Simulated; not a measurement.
**C3H8AlN: a spread of methods and bases**

How do the results and run time of C3H8AlN respond when the settings are drawn wide?

The runs use an electronic-structure code, Gaussian basis; the settings change from run to run.

## Step 1: The relaxed structure

The structure was relaxed beforehand with PBE0-D4 in a triple-zeta def2 set.

SMILES `C=[N][AlH][CH2]C`, 13 atoms, charge 0, spin multiplicity 1.

Atoms are counted from 1 here; the program's logs count them from 0.

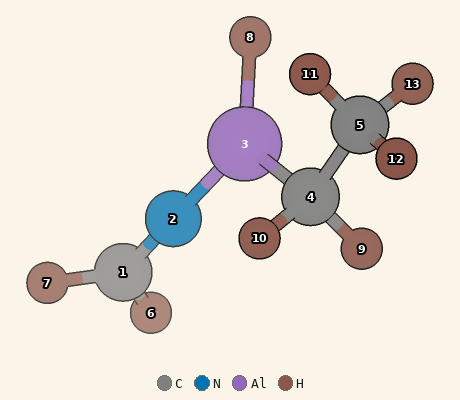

The structure; carbon grey, nitrogen blue, aluminium purple, hydrogen brown; atoms are numbered from 1 in the order of the file.

## Step 2: wB97X/aug-cc-pVTZ

Set apart from the defaults: unrestricted orbitals, the search for lower states set to off.

Input file in.yaml:

```yaml
crystal:
  periodic: [false, false, false]
  atoms:
    - {symbol: C, position_ang: [0.289953, 2.083170, 2.491959]}
    - {symbol: N, position_ang: [0.469579, 1.162904, 1.677117]}
    - {symbol: Al, position_ang: [0.716619, -0.128849, 0.517501]}
    - {symbol: C, position_ang: [-0.528432, -0.291192, -0.985634]}
    - {symbol: C, position_ang: [-0.366797, -1.549205, -1.839249]}
    - {symbol: H, position_ang: [0.736537, 3.082646, 2.366627]}
    - {symbol: H, position_ang: [-0.327065, 1.962506, 3.396843]}
    - {symbol: H, position_ang: [1.958112, -1.077560, 0.784071]}
    - {symbol: H, position_ang: [-0.414727, 0.604373, -1.609761]}
    - {symbol: H, position_ang: [-1.549262, -0.226325, -0.590133]}
    - {symbol: H, position_ang: [-0.524661, -2.459724, -1.254485]}
    - {symbol: H, position_ang: [-1.075991, -1.575174, -2.672175]}
    - {symbol: H, position_ang: [0.636532, -1.622269, -2.267982]}
basis:
  gaussian: {orbitals: aug-cc-pVTZ}
magnetization: {spin_polarized: true, initial_magnetization: 0}
hamiltonian: {xc: {name: wB97X}}
scf: {lower_state_search: off}
```

Launch:

```sh
> dft run in.yaml --threads 4 --pin off --events-out ev --progress --plain --max-ram 10444MiB
```

The program printed, shortened:

```text
Functional definition: wB97X
  name "wB97X"
  cite "Chai & Head-Gordon, J. Chem. Phys. 128, 084106 (2008) doi:10.1063/1.2834918"
  cite "Becke, J. Chem. Phys. 107, 8554 (1997) doi:10.1063/1.475007"
[...]
  # The coefficients of nought are those of the uniform gas.
[...]
      + exact_x_lr(omega)
[...]
      + integral(e_c_pw_opposite_spin*poly(b97_u_opposite, 1, cos1, cos2, cos3, cos4))
[...]
1660 factors; their error is unknown
690 factors; integrals over basis functions are off by at most 2.0e-5 eV
[...]
mean field -11328.87684197 eV, -416.3285449539 hartree, gradient 3.0e-6 eV, S^2 0.000000; 0 other end points of the search recorded, 0 dependent functions left out
reference -11328.87678114 eV, -416.3285427184 hartree; 23, 23 occupied and 395, 395 virtual orbitals, 1660 factors
Total energy: -11328.87678114 eV, -416.3285427184 hartree
Checks for a lower state left out: stability, starts, cluster_reference, orbital_swaps, neighbouring_geometries, increment
```

Wall time 24 s (4 threads of Arm Neoverse V1, shared host); peak memory 2.4 GiB.

⟨S²⟩ 0.000.

## Step 3: BHLYP/cc-pVDZ

Set apart from the defaults: D3(BJ) dispersion, relativity set to scalar, the search for lower states set to full.

in.yaml, as its differences from that of step 2:

```diff
@@ -17,5 +17,4 @@
 basis:
-  gaussian: {orbitals: aug-cc-pVTZ}
-magnetization: {spin_polarized: true, initial_magnetization: 0}
-hamiltonian: {xc: {name: wB97X}}
-scf: {lower_state_search: off}
+  gaussian: {orbitals: cc-pVDZ}
+hamiltonian: {xc: {name: BHLYP}, dispersion: d3bj, pseudopotentials: {relativity: scalar}}
+scf: {lower_state_search: full}
```

Launched as before.

The program printed:

```text
Functional definition: BHLYP
  name "BHLYP"
  cite "Becke, J. Chem. Phys. 98, 1372 (1993) doi:10.1063/1.464304"
  cite "Becke, Phys. Rev. A 38, 3098 (1988) doi:10.1103/PhysRevA.38.3098"
  cite "Lee, Yang & Parr, Phys. Rev. B 37, 785 (1988) doi:10.1103/PhysRevB.37.785"
  parameter a = 0.5
  exchange = (1 - a)*b88_x + a*exact_x
  correlation = lyp_c
1053 factors; integrals over basis functions are off by at most 1.1e-3 eV
mean field evaluation 1: about -11330.1299 eV, gradient 5.6e1 eV
mean field evaluation 2: about -11330.6621 eV, gradient 5.6e1 eV
mean field evaluation 4: about -11337.7201 eV, gradient 1.0e1 eV
mean field evaluation 8: about -11337.9509 eV, gradient 3.4e-1 eV
mean field evaluation 16: about -11337.9513 eV, gradient 1.4e-4 eV
mean field -11337.95132662 eV, -416.6620261138 hartree, gradient 2.2e-5 eV, S^2 0.000000; 0 other end points of the search recorded, 0 dependent functions left out
reference -11337.95151882 eV, -416.6620331770 hartree; 23, 23 occupied and 91, 91 virtual orbitals, 1053 factors
Total energy: -11338.28022928 eV, -416.6741130635 hartree
Relativity: scalar
```

Run time: 1.6 s. Hardware: 4 threads of Arm Neoverse V1, shared host.

## Step 4: wPBEh/aug-cc-pVDZ

Options: multiplicity 3.

in.yaml, as its differences from that of step 3:

```diff
@@ -17,4 +17,5 @@
 basis:
-  gaussian: {orbitals: cc-pVDZ}
-hamiltonian: {xc: {name: BHLYP}, dispersion: d3bj, pseudopotentials: {relativity: scalar}}
-scf: {lower_state_search: full}
+  gaussian: {orbitals: aug-cc-pVDZ}
+magnetization: {spin_polarized: true, initial_magnetization: 2}
+hamiltonian: {xc: {name: wPBEh}}
+output: {forces: true}
```

Same command.

The program printed, shortened:

```text
Functional definition: wPBEh
  name "wPBEh"
  cite "Heyd, Scuseria & Ernzerhof, J. Chem. Phys. 118, 8207 (2003) doi:10.1063/1.1564060"
  cite "Krukau, Vydrov, Izmaylov & Scuseria, J. Chem. Phys. 125, 224106 (2006) doi:10.1063/1.2404663"
  cite "Heyd & Scuseria, J. Chem. Phys. 120, 7274 (2004) doi:10.1063/1.1668634"
  cite "Ernzerhof & Perdew, J. Chem. Phys. 109, 3313 (1998) doi:10.1063/1.476928"
  cite "Perdew, Burke & Ernzerhof, Phys. Rev. Lett. 77, 3865 (1996) doi:10.1103/PhysRevLett.77.3865"
  parent pbe
[...]
1887 factors; integrals over basis functions are off by at most 8.1e-4 eV
272 factors; integrals over basis functions are off by at most 4.9e-7 eV
[...]
mean field -11317.47624756 eV, -415.9095808370 hartree, gradient 5.3e-5 eV, S^2 2.006206; 1 other end points of the search recorded, 0 dependent functions left out
[...]
Atom 3 at    -0.528432    -0.291192    -0.985634 Å, force     0.164792    -0.286218    -0.035674 eV/Å
Atom 4 at    -0.366797    -1.549205    -1.839249 Å, force    -0.022306     0.095339     0.027282 eV/Å
Atom 5 at     0.736537     3.082646     2.366627 Å, force    -0.035109    -0.157165    -0.032451 eV/Å
Atom 6 at    -0.327065     1.962506     3.396843 Å, force     0.081302    -0.041041    -0.135932 eV/Å
Atom 7 at     1.958112    -1.077560     0.784071 Å, force     0.067592    -0.145818    -0.078487 eV/Å
Atom 8 at    -0.414727     0.604373    -1.609761 Å, force     0.017583     0.220140    -0.108579 eV/Å
Atom 9 at    -1.549262    -0.226325    -0.590133 Å, force    -0.199630     0.046875     0.106376 eV/Å
Atom 10 at    -0.524661    -2.459724    -1.254485 Å, force    -0.033570    -0.173957     0.109786 eV/Å
Atom 11 at    -1.075991    -1.575174    -2.672175 Å, force    -0.128877    -0.009435    -0.156122 eV/Å
Atom 12 at     0.636532    -1.622269    -2.267982 Å, force     0.189854    -0.015891    -0.085835 eV/Å
Dipole moment:    -0.104483    -0.062265    -0.183046 e Å
```

It took 11 s on 4 threads of Arm Neoverse V1, shared host; peak memory 0.81 GiB.

Largest force 5.936 eV/Å, dipole 1.06 D, ⟨S²⟩ 2.006.

## Step 5: revPBE0/def2-SVPD

Options: unrestricted orbitals, D3(BJ) dispersion, the search for lower states set to light.

in.yaml, as its differences from that of step 4:

```diff
@@ -17,5 +17,6 @@
 basis:
-  gaussian: {orbitals: aug-cc-pVDZ}
-magnetization: {spin_polarized: true, initial_magnetization: 2}
-hamiltonian: {xc: {name: wPBEh}}
+  gaussian: {orbitals: def2-SVPD}
+magnetization: {spin_polarized: true, initial_magnetization: 0}
+hamiltonian: {xc: {name: revPBE0}, dispersion: d3bj}
+scf: {lower_state_search: light}
 output: {forces: true}
```

Launched as before.

The program printed, shortened:

```text
Functional definition: revPBE0
  name "revPBE0"
  cite "Zhang & Yang, Phys. Rev. Lett. 80, 890 (1998) doi:10.1103/PhysRevLett.80.890"
  cite "Adamo & Barone, J. Chem. Phys. 110, 6158 (1999) doi:10.1063/1.478522"
  cite "Perdew, Burke & Ernzerhof, Phys. Rev. Lett. 77, 3865 (1996) doi:10.1103/PhysRevLett.77.3865"
[...]
1439 factors; their error is unknown
[...]
mean field -11319.66351757 eV, -415.9899615272 hartree, gradient 3.6e-5 eV, S^2 0.000000; 0 other end points of the search recorded, 0 dependent functions left out
[...]
reference -11319.66357221 eV, -415.9899635353 hartree; 23, 23 occupied and 145, 145 virtual orbitals, 1439 factors
Total energy: -11320.17032986 eV, -416.0085865354 hartree
Atom 0 at     0.289953     2.083170     2.491959 Å, force    -0.048360     0.248375     0.220517 eV/Å
[...]
Atom 3 at    -0.528432    -0.291192    -0.985634 Å, force     0.119411    -0.117707     0.030543 eV/Å
Atom 4 at    -0.366797    -1.549205    -1.839249 Å, force    -0.017882     0.100086     0.059982 eV/Å
Atom 5 at     0.736537     3.082646     2.366627 Å, force     0.107273     0.252612    -0.021344 eV/Å
Atom 6 at    -0.327065     1.962506     3.396843 Å, force    -0.152150    -0.019417     0.228241 eV/Å
Atom 7 at     1.958112    -1.077560     0.784071 Å, force     0.028913    -0.027308    -0.000489 eV/Å
Atom 8 at    -0.414727     0.604373    -1.609761 Å, force     0.020515     0.203879    -0.142138 eV/Å
Atom 9 at    -1.549262    -0.226325    -0.590133 Å, force    -0.234393     0.017064     0.087239 eV/Å
Atom 10 at    -0.524661    -2.459724    -1.254485 Å, force    -0.034605    -0.204535     0.131177 eV/Å
Atom 11 at    -1.075991    -1.575174    -2.672175 Å, force    -0.159812    -0.006495    -0.187515 eV/Å
Atom 12 at     0.636532    -1.622269    -2.267982 Å, force     0.224167    -0.017990    -0.095959 eV/Å
Dipole moment:    -0.143395     0.202818     0.064825 e Å
```

Run time: 4.6 s. Hardware: 4 threads of Arm Neoverse V1, shared host.

Largest force 0.346 eV/Å, dipole 1.23 D, ⟨S²⟩ 0.000.

## Step 6: BCCD(T)/cc-pVDZ

Options: relativity set to none.

in.yaml, as its differences from that of step 5:

```diff
@@ -17,6 +17,4 @@
 basis:
-  gaussian: {orbitals: def2-SVPD}
-magnetization: {spin_polarized: true, initial_magnetization: 0}
-hamiltonian: {xc: {name: revPBE0}, dispersion: d3bj}
-scf: {lower_state_search: light}
-output: {forces: true}
+  gaussian: {orbitals: cc-pVDZ}
+hamiltonian: {xc: {name: HF}, pseudopotentials: {relativity: none}}
+correlation: {method: bccd_t}
```

Same command.

The program printed, shortened:

```text
Functional definition: HF
  name "HF"
  cite "Fock, Z. Phys. 61, 126 (1930) doi:10.1007/BF01340294"
  parent pbe
[...]
1053 factors; integrals over basis functions are off by at most 1.1e-3 eV
[...]
mean field -11282.68141147 eV, -414.6308941956 hartree, gradient 9.1e-6 eV, S^2 0.000000; 0 other end points of the search recorded, 0 dependent functions left out
9 core orbitals not correlated: weight in the atoms' cores, before any rotation towards them, 1.000 or more for the frozen orbitals, at most 0.000 for the correlated occupied ones
reference -11282.68141147 eV, -414.6308941956 hartree; 14, 14 occupied and 91, 91 virtual orbitals, 1053 factors
second order -17.62059258 eV of doubles, -0.00000000 eV of singles
cycle   1  -18.57618436 eV  change   -9.6e-1 eV  update   1.0e-1
[...]
cycle  10  -19.20147117 eV  change    1.9e-5 eV  update   1.4e-5
perturbative correction -0.64060346 eV, -0.0235417430 hartree
Total energy: -11302.52348610 eV, -415.3600769887 hartree
```

Wall time 8 s (4 threads of Arm Neoverse V1, shared host); peak memory 0.73 GiB.

(Part 1 of 2 ends here.)
